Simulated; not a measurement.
**CHP₂ (quartet): one geometry, many settings**

What do other methods and options give for CHP₂ (quartet) at this geometry, and how long do they take?

Method: the settings change from run to run; program: unnamed code, Gaussian basis.

21 further runs of the same task are left out: 4 that didn't finish, 17 set aside as unsound or not needed. Runs told in other sessions of the task aren't counted.

## Step 1: The geometry

The geometry is a PBE0/def2-TZVP stationary point (not a proven minimum).

4 atoms, charge 0, spin multiplicity 4.

Atoms are counted from 1 here; the program's logs count them from 0.

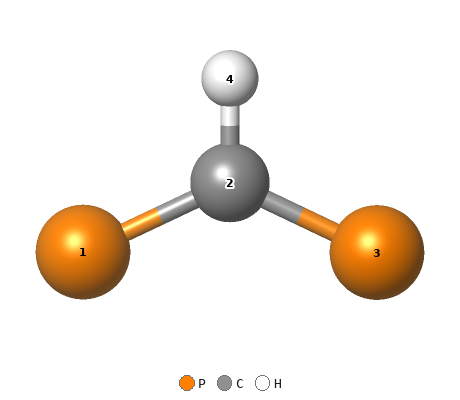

The geometry (phosphorus orange, carbon grey, hydrogen white); atoms are numbered from 1 in the order of the file.

Geometry (Å):

```xyz
4
CHP2
P     0.0000   -0.1426    1.5476
C     0.0000    0.5938    0.0000
P     0.0000   -0.1426   -1.5476
H     0.0000    1.6910    0.0000
```

## Step 2: MP2 on ROHF/6-31G*

Contents of in.yaml:

```yaml
crystal:
  periodic: [false, false, false]
  atoms:
    - {symbol: P, position_ang: [0.000000, -0.142639, 1.547609]}
    - {symbol: C, position_ang: [0.000000, 0.593780, 0.000000]}
    - {symbol: P, position_ang: [0.000000, -0.142639, -1.547609]}
    - {symbol: H, position_ang: [0.000000, 1.691006, 0.000000]}
basis:
  gaussian: {orbitals: "6-31G*"}
magnetization: {spin_polarized: false, initial_magnetization: 3}
correlation: {method: mp2, electrons: outside_noble_gas}
scf: {lower_state_search: off}
```

On the command line:

```sh
> dft run in.yaml --threads 1 --pin off --events-out ev --progress --plain --max-ram 2393MiB
```

Output:

```text
Functional definition: HF
  name "HF"
  cite "Fock, Z. Phys. 61, 126 (1930) doi:10.1007/BF01340294"
  parent pbe
  exchange = exact_x
  correlation = 0
these checks for a lower state are left out or cut short: stability, starts, cluster_reference, orbital_swaps, neighbouring_geometries, increment
508 factors; integrals over basis functions are off by at most 7.9e-4 eV
mean field evaluation 1: about -19585.7590 eV, gradient 1.3e1 eV
mean field evaluation 2: about -19585.8042 eV, gradient 1.3e1 eV
mean field evaluation 4: about -19586.8687 eV, gradient 2.5e0 eV
mean field evaluation 8: about -19586.8935 eV, gradient 9.8e-2 eV
mean field evaluation 16: about -19586.8936 eV, gradient 2.4e-6 eV
mean field -19586.89356655 eV, -719.8050620973 hartree, gradient 2.4e-6 eV, S^2 3.750000; 0 other end points of the search recorded, 0 dependent functions left out
11 core orbitals not correlated: weight in the atoms' cores, before any rotation towards them, 1.000 or more for the frozen orbitals, at most 0.000 for the correlated occupied ones
reference -19586.89356655 eV, -719.8050620973 hartree; 9, 6 occupied and 35, 38 virtual orbitals, 508 factors
second order -8.10062317 eV of doubles, -0.28273916 eV of singles
Total energy: -19595.27692889 eV, -720.1131449808 hartree
Checks for a lower state left out: stability, starts, cluster_reference, orbital_swaps, neighbouring_geometries, increment
```

It took 0.39 s on 1 thread of Arm Neoverse V1, shared host.

## Step 3: HF (ROHF)/6-31G

in.yaml, as its differences from that of step 2:

```diff
@@ -8,5 +8,6 @@
 basis:
-  gaussian: {orbitals: "6-31G*"}
+  gaussian: {orbitals: 6-31G}
 magnetization: {spin_polarized: false, initial_magnetization: 3}
-correlation: {method: mp2, electrons: outside_noble_gas}
-scf: {lower_state_search: off}
+hamiltonian: {xc: hf}
+accuracy: high
+output: {orbitals: {seedname: orbitals}}
```

The command is unchanged.

Output:

```text
Functional definition: HF
  name "HF"
  cite "Fock, Z. Phys. 61, 126 (1930) doi:10.1007/BF01340294"
  parent pbe
  exchange = exact_x
  correlation = 0
845 factors; integrals over basis functions are off by at most 3.3e-9 eV
mean field evaluation 1: about -19584.4056 eV, gradient 1.1e1 eV
mean field evaluation 2: about -19584.4107 eV, gradient 1.1e1 eV
mean field evaluation 4: about -19585.2784 eV, gradient 1.3e0 eV
mean field evaluation 8: about -19585.2857 eV, gradient 9.7e-5 eV
mean field evaluation 16: about -19585.2857 eV, gradient 2.8e-5 eV
mean field evaluation 32: about -19585.2883 eV, gradient 7.4e-2 eV
mean field evaluation 64: about -19577.0099 eV, gradient 8.3e0 eV
mean field -19585.28835434 eV, -719.7460716366 hartree, gradient 3.6e-8 eV, S^2 3.750000; 2 other end points of the search recorded, 0 dependent functions left out
reference -19585.28835434 eV, -719.7460716366 hartree; 20, 17 occupied and 17, 20 virtual orbitals, 845 factors
Total energy: -19585.28835434 eV, -719.7460716366 hartree
```

Wall time 1.1 s (1 thread of Arm Neoverse V1, shared host).

## Step 4: BCCD(T) on ROHF/cc-pVDZ

in.yaml, as its differences from that of step 3:

```diff
@@ -8,6 +8,5 @@
 basis:
-  gaussian: {orbitals: 6-31G}
+  gaussian: {orbitals: cc-pVDZ}
 magnetization: {spin_polarized: false, initial_magnetization: 3}
-hamiltonian: {xc: hf}
-accuracy: high
-output: {orbitals: {seedname: orbitals}}
+correlation: {method: bccd_t, electrons: valence}
+output: {forces: true}
```

Same command.

Output (excerpt; [...] marks lines left out):

```text
Functional definition: HF
  name "HF"
  cite "Fock, Z. Phys. 61, 126 (1930) doi:10.1007/BF01340294"
  parent pbe
[...]
560 factors; integrals over basis functions are off by at most 1.4e-3 eV
[...]
mean field -19587.94380808 eV, -719.8436577618 hartree, gradient 2.4e-6 eV, S^2 3.750000; 5 other end points of the search recorded, 0 dependent functions left out
[...]
determinant -19587.94380808 eV, -719.8436577618 hartree, with singles and doubles -19597.78649806 eV, -720.2053699468 hartree
determinant -19587.93991366 eV, -719.8435146444 hartree, with singles and doubles -19597.78968094 eV, -720.2054869156 hartree
determinant -19587.94380808 eV, -719.8436577618 hartree, with singles and doubles -19597.78734215 eV, -720.2054009667 hartree
determinant -19587.93991366 eV, -719.8435146444 hartree, with singles and doubles -19597.78984296 eV, -720.2054928697 hartree
11 core orbitals not correlated: weight in the atoms' cores, before any rotation towards them, 1.000 or more for the frozen orbitals, at most 0.000 for the correlated occupied ones
reference -19587.93991366 eV, -719.8435146444 hartree; 9, 6 occupied and 35, 38 virtual orbitals, 560 factors
second order -8.58566057 eV of doubles, -0.28656985 eV of singles
cycle   1  -9.85966782 eV  change   -9.7e-3 eV  update   1.3e-2
[...]
cycle  12  -9.85772417 eV  change   -3.2e-8 eV  update   8.7e-7
perturbative correction -0.39410940 eV, -0.0144832533 hartree
[...]
Total energy: -19598.19174723 eV, -720.2202625791 hartree
Atom 0 at     0.000000    -0.142639     1.547609 Å, force     0.000000    -0.514470     1.110549 eV/Å
Atom 1 at     0.000000     0.593780     0.000000 Å, force    -0.000000     0.549988    -0.000000 eV/Å
Atom 2 at     0.000000    -0.142639    -1.547609 Å, force     0.000000    -0.514470    -1.110549 eV/Å
Atom 3 at     0.000000     1.691006     0.000000 Å, force    -0.000000     0.478952    -0.000000 eV/Å
Dipole moment:    -0.000000     0.147955     0.000000 e Å
```

It took 15 s on 1 thread of Arm Neoverse V1, shared host; peak memory 0.27 GiB.

From the report: correlation -10.2518 eV; largest double amplitude 0.10.

## Step 5: CCSD(T) on ROHF/6-31G*

in.yaml, as its differences from that of step 4:

```diff
@@ -8,5 +8,5 @@
 basis:
-  gaussian: {orbitals: cc-pVDZ}
+  gaussian: {orbitals: "6-31G*", point_charges: [{charge: -0.50, position_ang: [4.899, 0.639, -0.159]}]}
 magnetization: {spin_polarized: false, initial_magnetization: 3}
-correlation: {method: bccd_t, electrons: valence}
-output: {forces: true}
+correlation: {method: ccsd_t, electrons: outside_noble_gas}
+accuracy: high
```

Same command.

Output (excerpt; [...] marks lines left out):

```text
Functional definition: HF
  name "HF"
  cite "Fock, Z. Phys. 61, 126 (1930) doi:10.1007/BF01340294"
  parent pbe
[...]
1074 factors; integrals over basis functions are off by at most 3.8e-9 eV
[...]
mean field -19586.91036286 eV, -719.8056793503 hartree, gradient 4.7e-8 eV, S^2 3.750000; 5 other end points of the search recorded, 0 dependent functions left out
[...]
determinant -19586.91036286 eV, -719.8056793503 hartree, with singles and doubles -19596.26282340 eV, -720.1493759361 hartree
determinant -19586.91025326 eV, -719.8056753227 hartree, with singles and doubles -19596.26284145 eV, -720.1493765992 hartree
determinant -19586.90615313 eV, -719.8055246456 hartree, with singles and doubles -19596.26623103 eV, -720.1495011640 hartree
determinant -19586.91036286 eV, -719.8056793503 hartree, with singles and doubles -19596.26392456 eV, -720.1494164027 hartree
determinant -19586.91025326 eV, -719.8056753227 hartree, with singles and doubles -19596.26394874 eV, -720.1494172916 hartree
determinant -19586.90615313 eV, -719.8055246456 hartree, with singles and doubles -19596.26637130 eV, -720.1495063190 hartree
[...]
11 core orbitals not correlated: weight in the atoms' cores, before any rotation towards them, 1.000 or more for the frozen orbitals, at most 0.000 for the correlated occupied ones
reference -19586.90615313 eV, -719.8055246455 hartree; 9, 6 occupied and 35, 38 virtual orbitals, 1074 factors
second order -8.10369202 eV of doubles, -0.28379777 eV of singles
cycle   1  -9.36021766 eV  change    5.1e-7 eV  update   2.7e-6
[...]
cycle  14  -9.36021482 eV  change   8.2e-10 eV  update   1.0e-9
perturbative correction -0.39152268 eV, -0.0143881932 hartree
Total energy: -19596.65789063 eV, -720.1638943888 hartree
```

Wall time 17 s (1 thread of Arm Neoverse V1, shared host).

From the report: correlation -9.7517 eV; T1 0.040; largest double amplitude 0.11.

## Step 6: The runs in one table

Where basis and cores are those of an earlier UCCSDT(Q)/cc-pVDZ run (-19598.2655 eV), and the records show the same count of frozen orbitals and kind of state, the miss against it is given; a blank cell means that this couldn't be shown.

| level | correlated | functions | energy (eV) | from UCCSDT(Q) (meV) | time |
| --- | --- | --- | --- | --- | --- |
| MP2 on ROHF/6-31G* | outside noble gas | 55 | -19595.2769 |  | 0.39 s |
| HF (ROHF)/6-31G |  | 37 | -19585.2884 |  | 1.1 s |
| BCCD(T) on ROHF/cc-pVDZ | valence | 55 | -19598.1917 | 73.7 | 15 s |
| CCSD(T) on ROHF/6-31G* (beside a point charge) | outside noble gas | 55 | -19596.6579 |  | 17 s |

## Step 7: Outcome

| quantity | value |
| --- | --- |
| runs | 4 |
| quickest | MP2 on ROHF/6-31G*, 0.39 s |
| slowest | CCSD(T) on ROHF/6-31G* (beside a point charge), 17 s |

Total energies in different bases, with other cores or another treatment of relativity can't be set against each other. CCSD(T) on ROHF/6-31G* (beside a point charge) took 42 times as long as MP2 on ROHF/6-31G*; the jobs differ in more than the method.
